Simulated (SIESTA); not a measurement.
**Energy of CsBr along an even scaling of the cell**

System: CsBr (2 atoms in the cell).
Method: Kohn-Sham DFT of a periodic cell, PBE, PseudoDojo 0.4 standard NC, numerical atomic orbitals, no spin polarisation (SIESTA 5.4.2).

The 7 runs differ only in the geometry, by an even scaling of the cell at fixed fractional positions. The structure derives from a Materials Project entry.

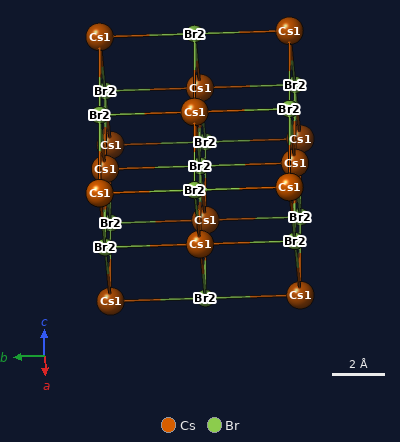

Figure 1. The structure of run 4 (ball-and-stick view of the cell 4 times as large as that of the calculation, set on its symmetry axes, seen at an oblique angle; atoms are numbered from 1 in the order of the input).

## The input of run 4
```
SystemName                      CsBr
SystemLabel                     CsBr
NumberOfSpecies                 2
NumberOfAtoms                   2
%block ChemicalSpeciesLabel
  1  55 Cs
  2  35 Br
%endblock ChemicalSpeciesLabel
%include structure.fdf

%block kgrid.MonkhorstPack
    6   0   0  0.0
    0   6   0  0.0
    0   0   6  0.0
%endblock kgrid.MonkhorstPack
XC.Functional                   GGA
XC.Authors                      PBE
PAO.BasisSize                   DZP
PAO.EnergyShift                 0.002 Ry
Mesh.Cutoff                     500 Ry
OccupationFunction              FD
ElectronicTemperature           0.05 eV
MaxSCFIterations                120
SCF.MustConverge                false
SCF.Mixer.Method                Pulay
SCF.Mixer.Weight                0.25
SCF.Mixer.History               8
SCF.DM.Tolerance                5.0e-05
SCF.H.Tolerance                 1.0e-03 eV
WriteForces                     true
Charge.Mulliken                 end
%block PAO.Basis
  Cs 4
  n=5 0 1
    4.859
  n=6 0 2
    9.500 0.000
  n=5 1 1
    5.960
  n=6 1 1
    9.500
%endblock PAO.Basis
```

## File structure.fdf of run 4
```
LatticeConstant                 1.0 Ang
%block LatticeVectors
     0.0000000000     3.6610350593     3.6610350593
     3.6610350593     0.0000000000     3.6610350593
     3.6610350593     3.6610350593     0.0000000000
%endblock LatticeVectors
AtomicCoordinatesFormat         Fractional
%block AtomicCoordinatesAndAtomicSpecies
     0.0000000000     0.0000000000     0.0000000000  1  Cs
     0.5000000000     0.5000000000     0.5000000000  2  Br
%endblock AtomicCoordinatesAndAtomicSpecies
```

Command:
```bash
siesta CsBr.fdf > CsBr.out 2>&1
```

Run 6 differs from it as follows:
```diff
-     0.0000000000     3.6610350593     3.6610350593
-     3.6610350593     0.0000000000     3.6610350593
-     3.6610350593     3.6610350593     0.0000000000
+     0.0000000000     3.7092120980     3.7092120980
+     3.7092120980     0.0000000000     3.7092120980
+     3.7092120980     3.7092120980     0.0000000000
```

## Results, with one run withheld

| run | volume per atom (Å³) | free energy per atom, from the lowest run given (meV) | pressure (GPa) | gap on the mesh (eV) |
| --- | --- | --- | --- | --- |
| 1 | 46.125 | 20.59 | 1.50 | 4.44 |
| 2 | 47.107 | 12.57 | 1.13 | 4.38 |
| 3 | 48.088 | 6.69 | 0.80 | 4.33 |
| 4 | 49.070 | 2.70 | 0.52 | 4.28 |
| 5 | 50.051 | 0.37 | 0.26 | 4.22 |
| 6 | 51.032 | ? | ? | ? |
| 7 | 52.014 | 0.00 | −0.17 | 4.13 |

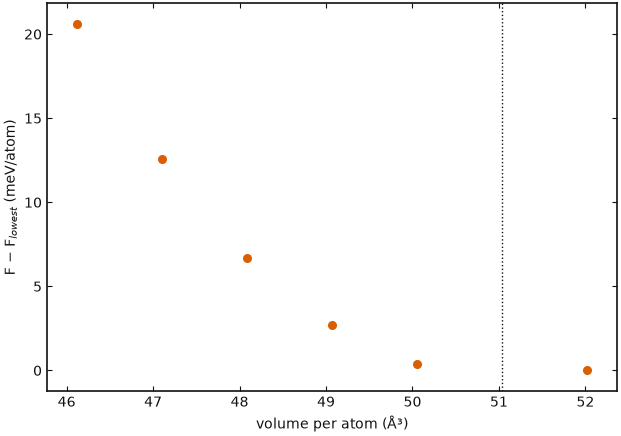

Figure 2. Free energy per atom of the runs given; the dotted line marks run 6.

What should run 6 give?

A cubic polynomial in V^(−2/3) (the Birch–Murnaghan form), fitted to the 6 runs given, misses them by under 0.01 meV per atom. With x = V^(−2/3) − 0.07501 Å⁻², it reads F = 4.0833 + 3778.7 x + 7.9902e+05 x² + 6.8544e+06 x³ (meV per atom). At run 6 it gives −0.47 meV per atom, and the run itself gives −0.47. The slope of the fit gives a pressure −dF/dV of 0.03 GPa there, and the run prints 0.03 GPa. The fit has its minimum at 51.154 Å³ per atom, where V d²F/dV² gives 11 GPa: the bulk modulus at this level, since symmetry fixes the shape and the positions. The gap on the mesh goes, without turning, from 4.44 eV in run 1 to 4.13 eV in run 7; run 6 has 4.18 eV. These are gaps of this functional on this mesh, which can miss the band edges; they aren't the measured gap.

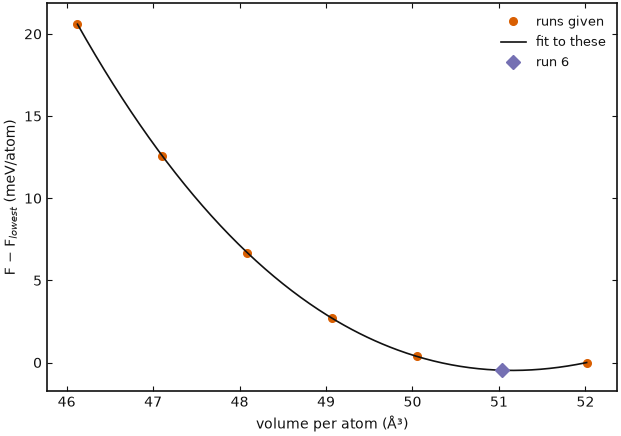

Figure 3. The fit and the withheld run.

## Some lines of the output (run 6)
```
[...]
outcell: Cell volume (Ang**3)        :    102.0646
stepf: Fermi-Dirac step function
siesta: Etot    =     -1067.006384
siesta: FreeEng =     -1067.006384
        iscf     Eharris(eV)        E_KS(eV)     FreeEng(eV)     dDmax    Ef(eV) dHmax(eV)
siesta: E_KS(eV) =            -1067.3973
siesta: E_KS - E_eggbox =     -1067.3973
siesta: Etot    =     -1067.397279
siesta: FreeEng =     -1067.397279
siesta:         Fermi =      -3.726831
siesta: Cell volume =        102.064567 Ang**3
    Orbital volume contribution        =           2.534482 eV
```

Notes: With a small basis of atomic orbitals these values can differ much from converged plane-wave results.

Run times: 7 timed runs behind this (PBE single point; inputs of 2 atoms) took 11 to 12 s of wall time each (median 11 s), on one thread of Arm Neoverse V1. The hosts were shared with other jobs.
